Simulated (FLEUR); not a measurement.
# ErBi: parallel and opposed starts, part 2 of 3

Aim: find out whether ErBi carries moments, and which collinear order costs least.

FLEUR MaX-R8.1; PBE with U = 6 eV on Er f; all-electron FLAPW, Dirac cores, scalar-relativistic bands.

So far, largest spin moment in the muffin-tin sphere (μB): step 2 (run 1 (ferro +)) 2.95.

**3. Order 2, typed as antiferro q=(0,1/2,1/2) +-**

Another pattern of signs weighs the neighbour shells otherwise.

This order needs a doubled cell of 4 atoms. The mesh is halved along the doubled vector, so that both cells sample the same points. The k list default-1 (kpts.xml, not shown) is a Γ-centred 6×3×6 mesh.

File inp.xml:

```
<?xml version="1.0" encoding="UTF-8" standalone="no"?>
<fleurInput fleurInputVersion="0.39">
   <comment>
      ErBi
   </comment>
   <calculationSetup>
      <cutoffs Kmax="3.6" Gmax="10.8" GmaxXC="10.8" numbands="0"/>
      <scfLoop itmax="130" minDistance="0.0001" maxIterBroyd="15" imix="Anderson" alpha="0.05" precondParam="0.0" spinf="2.0" sdNocoIR="T"/>
      <coreElectrons ctail="T" frcor="F" kcrel="0" coretail_lmax="0"/>
      <xcFunctional name="pbe" relativisticCorrections="F"/>
      <magnetism jspins="2"/>
      <soc l_soc="F" theta="0.0" phi="0.0" spav="F"/>
      <expertModes spex="0" secvar="F"/>
      <geometryOptimization l_f="F" forcealpha="1.0" forcemix="BFGS" epsdisp="0.00001" epsforce="0.00001"/>
      <ldaU l_linMix="F" mixParam="0.05" spinf="1.0"/>
   </calculationSetup>
   <cell>
      <bzIntegration valenceElectrons="74.0" mode="hist" fermiSmearingEnergy="0.00110248">
         <kPointListSelection listName="default-1"/>
         <xi:include xmlns:xi="http://www.w3.org/2001/XInclude" href="kpts.xml"> </xi:include>
      </bzIntegration>
      <xi:include xmlns:xi="http://www.w3.org/2001/XInclude" href="sym.xml"> </xi:include>
      <bulkLattice scale="1.0">
         <bravaisMatrix>
            <row-1>    0.0000000000000000     5.8449229033877996     5.8449229033877996</row-1>
            <row-2>   11.6898458067755993     0.0000000000000000    11.6898458067755993</row-2>
            <row-3>   11.6898458067755993     5.8449229033877996     5.8449229033877996</row-3>
         </bravaisMatrix>
      </bulkLattice>
   </cell>
   <atomSpecies>
      <species name="Erbium (Er3.001" element="Er" atomicNumber="68">
         <mtSphere radius="2.8" gridPoints="925" logIncrement="0.014"/>
         <atomicCutoffs lmax="10" lnonsphr="8"/>
         <electronConfig flipSpins="F">
            <coreConfig>(1s1/2) (2s1/2) (2p1/2) (2p3/2) (3s1/2) (3p1/2) (3p3/2) (4s1/2) (3d3/2) (3d5/2) (4p1/2) (4p3/2) (4d3/2) (4d5/2)</coreConfig>
            <valenceConfig>(5s1/2) (5p1/2) (5p3/2) (6s1/2) (4f5/2) (4f7/2)</valenceConfig>
            <stateOccupation state="(4f5/2)" spinUp="3.0" spinDown="2.1428571428571"/>
            <stateOccupation state="(4f7/2)" spinUp="4.0" spinDown="2.8571428571429"/>
         </electronConfig>
         <energyParameters s="6" p="6" d="5" f="4"/>
         <ldaU l="3" U="6.0" J="0.0" l_amf="F"/>
         <lo type="SCLO" l="0" n="5" eDeriv="0"/>
         <lo type="SCLO" l="1" n="5" eDeriv="0"/>
      </species>
      <species name="Erbium (Er-3.001" element="Er" atomicNumber="68">
         <mtSphere radius="2.8" gridPoints="925" logIncrement="0.014"/>
         <atomicCutoffs lmax="10" lnonsphr="8"/>
         <electronConfig flipSpins="F">
            <coreConfig>(1s1/2) (2s1/2) (2p1/2) (2p3/2) (3s1/2) (3p1/2) (3p3/2) (4s1/2) (3d3/2) (3d5/2) (4p1/2) (4p3/2) (4d3/2) (4d5/2)</coreConfig>
            <valenceConfig>(5s1/2) (5p1/2) (5p3/2) (6s1/2) (4f5/2) (4f7/2)</valenceConfig>
            <stateOccupation state="(4f5/2)" spinUp="2.1428571428571" spinDown="3.0"/>
            <stateOccupation state="(4f7/2)" spinUp="2.8571428571429" spinDown="4.0"/>
         </electronConfig>
         <energyParameters s="6" p="6" d="5" f="4"/>
         <ldaU l="3" U="6.0" J="0.0" l_amf="F"/>
         <lo type="SCLO" l="0" n="5" eDeriv="0"/>
         <lo type="SCLO" l="1" n="5" eDeriv="0"/>
      </species>
      <species name="Bismuth (Bi)" element="Bi" atomicNumber="83">
         <mtSphere radius="2.8" gridPoints="925" logIncrement="0.015"/>
         <atomicCutoffs lmax="10" lnonsphr="8"/>
         <electronConfig flipSpins="F">
            <coreConfig>(1s1/2) (2s1/2) (2p1/2) (2p3/2) (3s1/2) (3p1/2) (3p3/2) (4s1/2) (3d3/2) (3d5/2) (4p1/2) (4p3/2) (5s1/2) (4d3/2) (4d5/2) (5p1/2) (5p3/2) (4f5/2) (4f7/2)</coreConfig>
            <valenceConfig>(6s1/2) (5d3/2) (5d5/2) (6p1/2) (6p3/2)</valenceConfig>
            <stateOccupation state="(6p1/2)" spinUp="0.500000" spinDown="0.500000"/>
            <stateOccupation state="(6p3/2)" spinUp="1.000000" spinDown="1.000000"/>
         </electronConfig>
         <energyParameters s="6" p="6" d="6" f="5"/>
         <lo type="SCLO" l="2" n="5" eDeriv="0"/>
      </species>
   </atomSpecies>
   <atomGroups>
      <atomGroup species="Erbium (Er3.001">
         <relPos label="                   1">1.000/2.000 .0000000000 1.000/2.000</relPos>
         <force calculate="T" relaxXYZ="TTT"/>
      </atomGroup>
      <atomGroup species="Erbium (Er-3.001">
         <relPos label="                   2">1.000/2.000 1.000/2.000 1.000/2.000</relPos>
         <force calculate="T" relaxXYZ="TTT"/>
      </atomGroup>
      <atomGroup species="Bismuth (Bi)">
         <relPos label="                   3">.0000000000 .0000000000 .0000000000</relPos>
         <force calculate="T" relaxXYZ="TTT"/>
      </atomGroup>
      <atomGroup species="Bismuth (Bi)">
         <relPos label="                   4">.0000000000 1.000/2.000 .0000000000</relPos>
         <force calculate="T" relaxXYZ="TTT"/>
      </atomGroup>
   </atomGroups>
   <output dos="F" band="F" slice="F">
      <bandDOS minEnergy="-.5*Htr" maxEnergy="0.5*Htr" sigma="0.015" storeEVData="T"/>
      <plotting iplot="0" polar="F">
         <plot TwoD="T" vec1="  1.0  0.0  0.0" vec2="  0.0  1.0  0.0" vec3="  0.0  0.0  1.0" zero="  0.0  0.0  0.0" file="plot"/>
      </plotting>
      <moessbauerParams electricFieldGradient="F" isomerShift="F" coreHyperfine="F" valenceHyperfine="F"/>
   </output>
</fleurInput>
```

File crystal.txt:

```
ErBi
&input film=F cartesian=F /
0.00000000000  3.09300000000  3.09300000000
6.18600000000  0.00000000000  6.18600000000
6.18600000000  3.09300000000  3.09300000000
1.8897261246
1.0 1.0 1.0

4
68 0.50000000000  0.00000000000  0.50000000000 : 3.001
68 0.50000000000  0.50000000000  0.50000000000 : -3.001
83 0.00000000000  0.00000000000  0.00000000000
83 0.00000000000  0.50000000000  0.00000000000

&kpt div1=6 div2=3 div3=6 gamma=T /
```

Started as:

```
$ OMP_NUM_THREADS=1 inpgen -f crystal.txt > inpgen.log  # inp.xml is then edited as shown
$ OMP_NUM_THREADS=1 mpirun -n 4 fleur_MPI > fleur.log
```

The program printed:

```text
[banner, memory and clock lines left out]
Welcome to FLEUR        (www.flapw.de)
      MaX-Release 8.1          (www.max-centre.eu)

 ========== k-point set info ==========
 Selected k-point list: default-1
 k-point list type: mesh
 0 x 0 x 0
 Number of k points: 36

 ------------Calculation Setup---------------------------
 Number of PE/node        :            4
 Number of OMP-threads    :            1
 k-points in parallel     :            4
 pe's per k-point         :            1
 No of k-point loops      :            9
 Eigenvalue solver        :       lapack
 Number of basis functions:          704
 Approximate size of matrices (H+S) per k-point:         0.007 GB
 Iteration:     1   Distance:      45.16090673 me/bohr^3
 Iteration:     2   Distance:      42.11674480 me/bohr^3
 Iteration:     3   Distance:      31.50048506 me/bohr^3
 Iteration:     4   Distance:      32.55183373 me/bohr^3
 Iteration:     5   Distance:      97.38674903 me/bohr^3
 Iteration:     6   Distance:      41.31406916 me/bohr^3
 Iteration:     7   Distance:      37.28415876 me/bohr^3
 Iteration:     8   Distance:      14.07486048 me/bohr^3
 Iteration:     9   Distance:       1.93123644 me/bohr^3
 Iteration:    10   Distance:       3.17988176 me/bohr^3
[... 19 iterations left out ...]
 Iteration:    30   Distance:       0.00309545 me/bohr^3
 Iteration:    31   Distance:       0.00167690 me/bohr^3
 Iteration:    32   Distance:       0.00106517 me/bohr^3
 Iteration:    33   Distance:       0.00077089 me/bohr^3
 Iteration:    34   Distance:       0.00056196 me/bohr^3
 Iteration:    35   Distance:       0.00044638 me/bohr^3
 Iteration:    36   Distance:       0.00031814 me/bohr^3
 Iteration:    37   Distance:       0.00023830 me/bohr^3
 Iteration:    38   Distance:       0.00018356 me/bohr^3
 Iteration:    39   Distance:       0.00006818 me/bohr^3

 ********************************************************************
 Run finished successfully
 Stop message:
   all done
 ********************************************************************

--- out.xml (last complete iteration) ---
<iteration numberForCurrentRun="   39" overallNumber="   39">
         [... left out ...]
         <bandgap value="0.2049982113" units="eV"/>
         <sumValenceSingleParticleEnergies value="-20.9088215698" units="Htr"/>
         <FermiEnergy value="0.2912909651" units="Htr"/>
         <valenceDensity>
            <mtCharges spin="1">
               <mtCharge atomType="1" total="11.5355691" s="1.1019973" p="3.0328109" d="0.4113032" f="6.9866977"/>
               <mtCharge atomType="2" total="8.6054719" s="1.0977788" p="3.0247508" d="0.3711314" f="4.1091181"/>
               <mtCharge atomType="3" total="6.8075173" s="0.7706648" p="1.0605992" d="4.9685385" f="0.0059630"/>
               <mtCharge atomType="4" total="6.8072020" s="0.7701205" p="1.0597901" d="4.9692987" f="0.0061844"/>
            </mtCharges>
            <mtCharges spin="2">
               <mtCharge atomType="1" total="8.6054712" s="1.0977788" p="3.0247508" d="0.3711313" f="4.1091174"/>
               <mtCharge atomType="2" total="11.5355694" s="1.1019973" p="3.0328109" d="0.4113034" f="6.9866977"/>
               <mtCharge atomType="3" total="6.8072020" s="0.7701205" p="1.0597902" d="4.9692987" f="0.0061844"/>
               <mtCharge atomType="4" total="6.8075174" s="0.7706648" p="1.0605993" d="4.9685385" f="0.0059630"/>
            </mtCharges>
            <spinDependentCharge spin="1" total="37.0000000" interstitial="3.2442397" mtSpheres="33.7557603"/>
            <spinDependentCharge spin="2" total="37.0000000" interstitial="3.2442399" mtSpheres="33.7557600"/>
            <totalCharge value="74.0000000000"/>
         </valenceDensity>
         [... left out ...]
         <magneticMomentsInMTSpheres units="muBohr">
            <globalMagMoment atomType="1" vec="0.00000   0.00000   2.93010"/>
            <localMagMoment atomType="1" vec="0.00000   0.00000   2.93010"/>
            <globalMagMoment atomType="2" vec="0.00000   0.00000  -2.93010"/>
            <localMagMoment atomType="2" vec="0.00000   0.00000  -2.93010"/>
            <globalMagMoment atomType="3" vec="0.00000   0.00000   0.00032"/>
            <localMagMoment atomType="3" vec="0.00000   0.00000   0.00032"/>
            <globalMagMoment atomType="4" vec="0.00000   0.00000  -0.00032"/>
            <localMagMoment atomType="4" vec="0.00000   0.00000  -0.00032"/>
         </magneticMomentsInMTSpheres>
         [... left out ...]
         <totalEnergy value="   -69362.6647594946" units="Htr">
            <sumOfEigenvalues value="   -42805.0817446270">
               <coreElectrons value="-42784.1729230572"/>
               <valenceElectrons value="-20.9088215698"/>
            </sumOfEigenvalues>
            <densityCoulombPotentialIntegral value="-120444.6723208722"/>
            <densityEffectivePotentialIntegral value="-122219.0046786711"/>
            <chargeDenXCDenIntegral value="-1356.1251417312"/>
            <FockExchangeEnergyValence value="0.0000000000"/>
            <FockExchangeEnergyCore value="0.0000000000"/>
         [... left out ...]
            <dftUCorrection value="-2.4135685221"/>
            <tkbTimesEntropy value="0.0000222207"/>
            <freeEnergy value="-69362.6647817153"/>
            <extrapolationTo0K value="-69362.6647706049"/>
         </totalEnergy>
         [... left out ...]
         <ldaUDensityMatrixConvergence>
            <distance spin="1" distance="0.000008"/>
            <distance spin="2" distance="0.000006"/>
         </ldaUDensityMatrixConvergence>
         <densityConvergence units="me/bohr^3">
            <chargeDensity spin="1" distance="0.0000466812"/>
            <chargeDensity spin="2" distance="0.0000440130"/>
            <overallChargeDensity distance="0.0000681802"/>
            <spinDensity distance="0.0000598666"/>
         </densityConvergence>
      </iteration>
```

Wall time 2.5 min (4 MPI ranks of Intel Xeon 6975P-C (Granite Rapids), shared host); peak memory 0.56 GiB.

Spin moment in the muffin-tin sphere by atom:

```
atom  spin moment in the muffin-tin sphere (μB)
 Er1                                       2.93
 Er2                                      -2.93
 Bi3                                       0.00
 Bi4                                       0.00
```

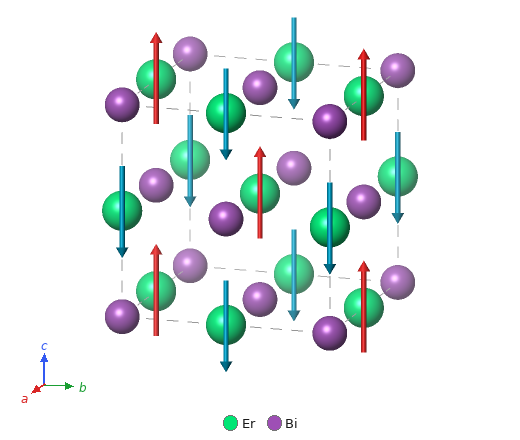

Spin moment in the muffin-tin sphere as arrows, the longest 2.93 μB. Up and down stand for the sign. Arrows give size and sign along the axis of quantisation, drawn up and down the page. The two directions have two colours. Some periodic images of atoms are drawn too.

This step gave:

```yaml
free_energy: -1887454.2624 eV
program_s_band_gap_on_this_mesh_in_a_metal_only_a_level_spacing: 0.2050 eV
magnetization: 0 μB
final_state: antiferromagnetic
```

It lies 2.65 meV a seeded atom under the first start, and its largest moment is 2.93 μB against 2.95 μB.

**4. Order 3, typed as antiferro q=(0,0,1/2) +-**

Reversing part of the moments tests the sign of the couplings between them.

The cell is doubled to 4 atoms to hold this order. The mesh is halved along the doubled vector, so that both cells sample the same points. The k list default-1 (kpts.xml, not shown) is a Γ-centred 6×6×3 mesh.

Changes to inp.xml since step 3:

```diff
@@ -25,4 +25,4 @@
             <row-1>    0.0000000000000000     5.8449229033877996     5.8449229033877996</row-1>
-            <row-2>   11.6898458067755993     0.0000000000000000    11.6898458067755993</row-2>
-            <row-3>   11.6898458067755993     5.8449229033877996     5.8449229033877996</row-3>
+            <row-2>    5.8449229033877996     0.0000000000000000     5.8449229033877996</row-2>
+            <row-3>   11.6898458067755993    11.6898458067755993     0.0000000000000000</row-3>
          </bravaisMatrix>
@@ -74,3 +74,3 @@
       <atomGroup species="Erbium (Er3.001">
-         <relPos label="                   1">1.000/2.000 .0000000000 1.000/2.000</relPos>
+         <relPos label="                   1">1.000/2.000 1.000/2.000 .0000000000</relPos>
          <force calculate="T" relaxXYZ="TTT"/>
@@ -82,7 +82,4 @@
       <atomGroup species="Bismuth (Bi)">
-         <relPos label="                   3">.0000000000 .0000000000 .0000000000</relPos>
-         <force calculate="T" relaxXYZ="TTT"/>
-      </atomGroup>
-      <atomGroup species="Bismuth (Bi)">
-         <relPos label="                   4">.0000000000 1.000/2.000 .0000000000</relPos>
+         <relPos label="                   3">.0000000000 .0000000000 -1.000/4.000</relPos>
+         <relPos label="                   4">.0000000000 .0000000000 1.000/4.000</relPos>
          <force calculate="T" relaxXYZ="TTT"/>
```

File crystal.txt:

```
ErBi
&input film=F cartesian=F /
0.00000000000  3.09300000000  3.09300000000
3.09300000000  0.00000000000  3.09300000000
6.18600000000  6.18600000000  0.00000000000
1.8897261246
1.0 1.0 1.0

4
68 0.50000000000  0.50000000000  0.25000000000 : 3.001
68 0.50000000000  0.50000000000  0.75000000000 : -3.001
83 0.00000000000  0.00000000000  0.00000000000
83 0.00000000000  0.00000000000  0.50000000000

&kpt div1=6 div2=6 div3=3 gamma=T /
```

The program printed:

```text
[banner, memory and clock lines left out]
Welcome to FLEUR        (www.flapw.de)
      MaX-Release 8.1          (www.max-centre.eu)

 ========== k-point set info ==========
 Selected k-point list: default-1
 k-point list type: mesh
 0 x 0 x 0
 Number of k points: 36

 [... set-up left out ...]
 Iteration:     1   Distance:      45.16163666 me/bohr^3
 Iteration:     2   Distance:      42.12282541 me/bohr^3
 Iteration:     3   Distance:      31.42393097 me/bohr^3
 Iteration:     4   Distance:      30.17458707 me/bohr^3
 Iteration:     5   Distance:      96.39449801 me/bohr^3
[...]
[... left out ...]
            <freeEnergy value="-69362.6648507559"/>
            <extrapolationTo0K value="-69362.6648403203"/>
         </totalEnergy>
         [... left out ...]
         <ldaUDensityMatrixConvergence>
            <distance spin="1" distance="0.000012"/>
            <distance spin="2" distance="0.000012"/>
         </ldaUDensityMatrixConvergence>
         <densityConvergence units="me/bohr^3">
            <chargeDensity spin="1" distance="0.0000574925"/>
            <chargeDensity spin="2" distance="0.0000491280"/>
            <overallChargeDensity distance="0.0000820582"/>
            <spinDensity distance="0.0000685883"/>
         </densityConvergence>
      </iteration>
```

Wall time 2.6 min (4 MPI ranks); peak memory 0.57 GiB; 11 min of CPU time.

Spin moment in the muffin-tin sphere by atom:

```
atom  spin moment in the muffin-tin sphere (μB)
 Er1                                       2.94
 Er2                                      -2.94
 Bi3                                       0.00
 Bi4                                       0.00
```

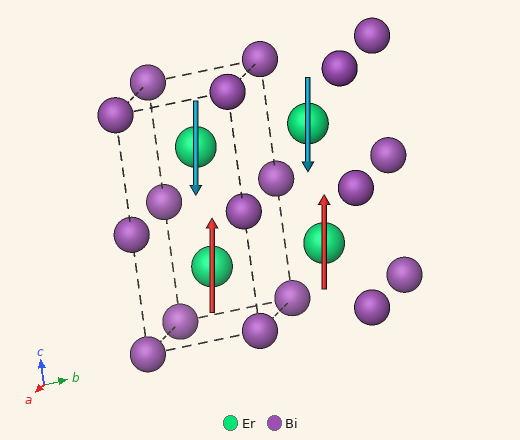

Spin moment in the muffin-tin sphere as arrows, the longest 2.94 μB. Up and down stand for the sign. Arrows give size and sign along the axis of quantisation, drawn up and down the page. The two directions have two colours. 1×2×1 cells are drawn. Some periodic images of atoms are drawn too.

This step gave:

```
free energy                                                       : -1887454.2643 eV
program's band gap on this mesh (in a metal only a level spacing) : 0.2305 eV
magnetization                                                     : 0 μB
final state                                                       : antiferromagnetic
```

It lies 3.59 meV a seeded atom under the first start, and its largest moment is 2.94 μB against 2.95 μB.

**5. Energies of the orders**

Free energies are divided by the number of seeded atoms, so that cells of unlike size compare. Wavevectors q in the names are fractions of the primitive cell's reciprocal vectors.

Orders:

```
                     start        final state  typed order kept  energy over the lowest (meV a seeded atom)  largest sphere moment (μB)  net moment (μB a primitive cell)  mesh matched  CPU time (s)
                   ferro +      ferromagnetic               yes                                       3.587                       2.947                             2.973           yes         75.54
antiferro q=(0,1/2,1/2) +-  antiferromagnetic               yes                                      0.9393                        2.93                                 0           yes         594.1
  antiferro q=(0,0,1/2) +-  antiferromagnetic               yes                                           0                       2.939                                 0           yes         634.3
```

[end of part 2 of 3]

[Logs and program files are shortened in this print: banners, set-up blocks, solver, clock and traceback lines can be left out without a mark of their own.]

[Logs are printed without paths, hosts, clocks, repeated set-up lines and the standing remarks that a program may print on its own settings, such as how far it seeks lower states.]

[Hosts, paths, dates, database ids (printed as entryN), source tags and the programs' standing remarks are cut or masked in the printed files.]

[Where a cell is said to come from a database of computed structures, the database is the Materials Project.]
